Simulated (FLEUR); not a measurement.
**Ag: 7 runs along one coordinate**

System: Ag (Fm-3m, 1 atom in the cell).
Method: Kohn-Sham DFT of a periodic cell, PBE, all-electron, no spin polarisation (FLEUR MaX-R8.1 (later development tree)).

The 7 runs differ only in the geometry, by an even scaling of the cell at fixed fractional positions. The structure derives from an entry of the Crystallography Open Database.

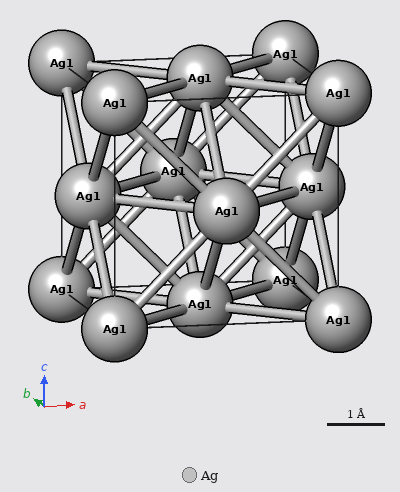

Figure 1. The structure of run 4 (ball-and-stick view of the cell 4 times as large as that of the calculation, set on its symmetry axes, seen slightly off an axis; atoms are numbered from 1 in the order of the input).

**Input of run 4**
```
<?xml version="1.0" encoding="UTF-8" standalone="no"?>
<fleurInput fleurInputVersion="0.39">
   <comment>
      Ag                                                                                                  
   </comment>
   <calculationSetup>
      <cutoffs Kmax="4.1" Gmax="12.7" GmaxXC="12.7" numbands="0"/>
      <scfLoop itmax="60" minDistance="0.00001" maxIterBroyd="15" imix="Anderson" alpha="0.05" precondParam="0.0" spinf="2.0" sdNocoIR="T"/>
      <coreElectrons ctail="T" frcor="F" kcrel="0" coretail_lmax="0"/>
      <xcFunctional name="pbe" relativisticCorrections="F"/>
      <magnetism jspins="1"/>
      <soc l_soc="F" theta="0.0" phi="0.0" spav="F"/>
      <expertModes spex="0" secvar="F"/>
      <geometryOptimization l_f="T" forcealpha="1.0" forcemix="BFGS" epsdisp="0.0005" epsforce="0.0002"/>
      <ldaU l_linMix="F" mixParam="0.05" spinf="1.0"/>
   </calculationSetup>
   <cell>
      <bzIntegration valenceElectrons="19.0" mode="hist" fermiSmearingEnergy="0.00183747">
         <kPointListSelection listName="default-1"/>
         <!-- k-points included here -->
         <xi:include xmlns:xi="http://www.w3.org/2001/XInclude" href="kpts.xml"> </xi:include>
      </bzIntegration>
      <!-- symmetry operations included here -->
      <xi:include xmlns:xi="http://www.w3.org/2001/XInclude" href="sym.xml"> </xi:include>
      <bulkLattice scale="1.0">
         <bravaisMatrix>
            <row-1>    0.0000000000000000     3.8602380410266495     3.8602380410266495</row-1>
            <row-2>    3.8602380410266495     0.0000000000000000     3.8602380410266495</row-2>
            <row-3>    3.8602380410266495     3.8602380410266495     0.0000000000000000</row-3>
         </bravaisMatrix>
      </bulkLattice>
   </cell>
   <atomSpecies>
      <species name="Silver (Ag)" element="Ag" atomicNumber="47">
         <mtSphere radius="2.48" gridPoints="837" logIncrement="0.015"/>
         <atomicCutoffs lmax="10" lnonsphr="8"/>
         <electronConfig flipSpins="F">
            <coreConfig>(1s1/2) (2s1/2) (2p1/2) (2p3/2) (3s1/2) (3p1/2) (3p3/2) (3d3/2) (3d5/2)</coreConfig>
            <valenceConfig>(4s1/2) (4p1/2) (4p3/2) (5s1/2) (4d3/2) (4d5/2)</valenceConfig>
            <stateOccupation state="(5s1/2)" spinUp="0.500000" spinDown="0.500000"/>
         </electronConfig>
         <energyParameters s="5" p="5" d="4" f="4"/>
         <lo type="SCLO" l="0" n="4" eDeriv="0"/>
         <lo type="SCLO" l="1" n="4" eDeriv="0"/>
         <lo type="SCLO" l="1" n="4" eDeriv="1"/>
         <lo type="SCLO" l="2" n="4" eDeriv="2"/>
         <lo type="SCLO" l="3" n="4" eDeriv="2"/>
      </species>
   </atomSpecies>
   <atomGroups>
      <atomGroup species="Silver (Ag)">
         <relPos label="                   1">.0000000000 .0000000000 .0000000000</relPos>
         <force calculate="T" relaxXYZ="TTT"/>
      </atomGroup>
   </atomGroups>
   <output dos="F" band="F" slice="F">
      <checks vchk="F" cdinf="F"/>
      <bandDOS minEnergy="-.5*Htr" maxEnergy="0.5*Htr" sigma="0.015" storeEVData="T"/>
      <vacuumDOS vacdos="F" integ="F" star="F" nstars="0" locx1="0.0" locy1="0.0" locx2="0.0" locy2="0.0" nstm="0" tworkf="0.0"/>
      <unfoldingBand unfoldBand="F" supercellX="1" supercellY="1" supercellZ="1"/>
      <plotting iplot="0" polar="F">
         <plot TwoD="T" vec1="  1.0  0.0  0.0" vec2="  0.0  1.0  0.0" vec3="  0.0  0.0  1.0" zero="  0.0  0.0  0.0" file="plot"/>
      </plotting>
      <chargeDensitySlicing numkpt="0" minEigenval="0.0" maxEigenval="0.0" nnne="0" pallst="F"/>
      <specialOutput eonly="F"/>
      <moessbauerParams electricFieldGradient="T" isomerShift="T" coreHyperfine="T" valenceHyperfine="T"/>
      <magneticCircularDichroism mcd="F" energyLo="-10.0" energyUp="0.0"/>
   </output>
  <!-- We include the file relax.xml here to enable relaxations (see documentation) -->
  <xi:include xmlns:xi="http://www.w3.org/2001/XInclude" href="relax.xml"> <xi:fallback/> </xi:include>
</fleurInput>
```

Command:
```bash
inpgen -f crystal.txt -profile fastHighL; fleur_MPI
```

Run 2 has the same physical settings and fractional positions; its lattice vectors (Å) are:
```
   0.000000    2.015142    2.015142
   2.015142    0.000000    2.015142
   2.015142    2.015142    0.000000
```

**Results, with one run withheld**

| run | volume per atom (Å³) | free energy per atom, from the lowest run given (meV) |
| --- | --- | --- |
| 1 | 16.025 | 63.15 |
| 2 | 16.366 | ? |
| 3 | 16.707 | 21.55 |
| 4 | 17.048 | 9.61 |
| 5 | 17.389 | 2.60 |
| 6 | 17.730 | 0.00 |
| 7 | 18.071 | 1.10 |

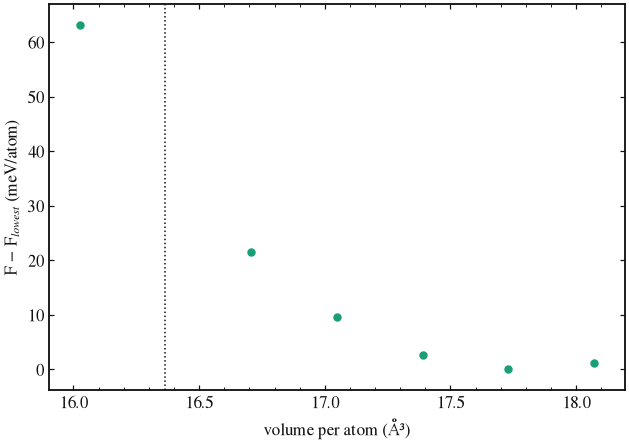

Figure 2. Free energy per atom of the runs given; the dotted line marks run 2.

Estimate the energy of run 2 from the others.

A cubic polynomial in V^(−2/3) (the Birch–Murnaghan form), fitted to the 6 runs given, misses them by at most 0.03 meV per atom. With x = V^(−2/3) − 0.15043 Å⁻², it reads F = 7.2768 + 4033 x + 5.6529e+05 x² + 3.5883e+06 x³ (meV per atom). At run 2 it gives 39.12 meV per atom, and the run itself gives 39.05. The fit has its minimum at 17.791 Å³ per atom, where V d²F/dV² gives 90.6 GPa: the bulk modulus at this level, since symmetry fixes the shape and the positions.

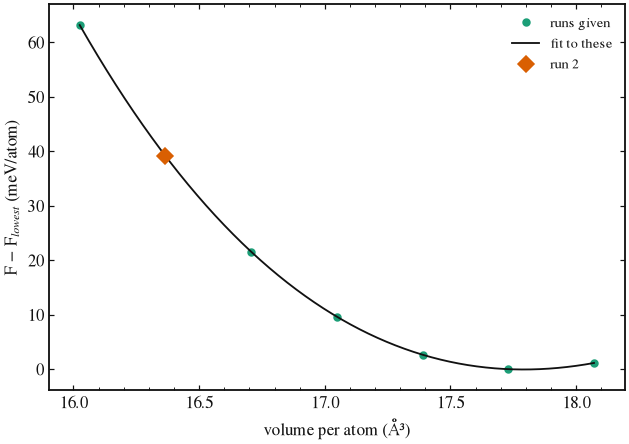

Figure 3. The fit and the withheld run.

**Output (run 2)**
```
Welcome to FLEUR        (www.flapw.de)
      MaX-Release 8.1          (www.max-centre.eu)

 ========== k-point set info ==========
 Selected k-point list: default-1
 k-point list type: mesh
 11 x 11 x 11
 Number of k points: 56

 ------------Calculation Setup---------------------------
 Number of MPI-tasks      :            1
 Number of PE/node        :            1
 Number of OMP-threads    :            1
 Most efficient MPI parallelization for:
           1           2           4           7           8          14          28          56
 Additional eigenvalue parallelization possible
 Number of basis functions:          173
 Approximate size of matrices (H+S) per k-point:         0.000 GB
 --------------------------------------------------------

 Iteration:     1   Distance:      11.43696519 me/bohr^3

 Iteration:     2   Distance:       9.80101795 me/bohr^3

 Iteration:     3   Distance:       3.83560160 me/bohr^3

 Iteration:     4   Distance:       2.00651194 me/bohr^3

 Iteration:     5   Distance:       1.29809125 me/bohr^3

 Iteration:     6   Distance:       0.16637345 me/bohr^3

 Iteration:     7   Distance:       0.11004157 me/bohr^3

 Iteration:     8   Distance:       0.00496322 me/bohr^3

 Iteration:     9   Distance:       0.00163109 me/bohr^3

 Iteration:    10   Distance:       0.00051587 me/bohr^3

 Iteration:    11   Distance:       0.00002319 me/bohr^3

 Iteration:    12   Distance:       0.00003730 me/bohr^3

 Iteration:    13   Distance:       0.00000057 me/bohr^3

 ********************************************************************
 Run finished successfully
 Stop message:
   all done
 ********************************************************************
```

Wall time of the runs: PBE equation of state (6 runs), 7.5 to 8.4 s each; PBE single point, 15 s. They ran on one thread of AMD EPYC 9R45 (Zen 5). This isn't a like-for-like benchmark. The hosts were shared with other jobs, which can slow a run.
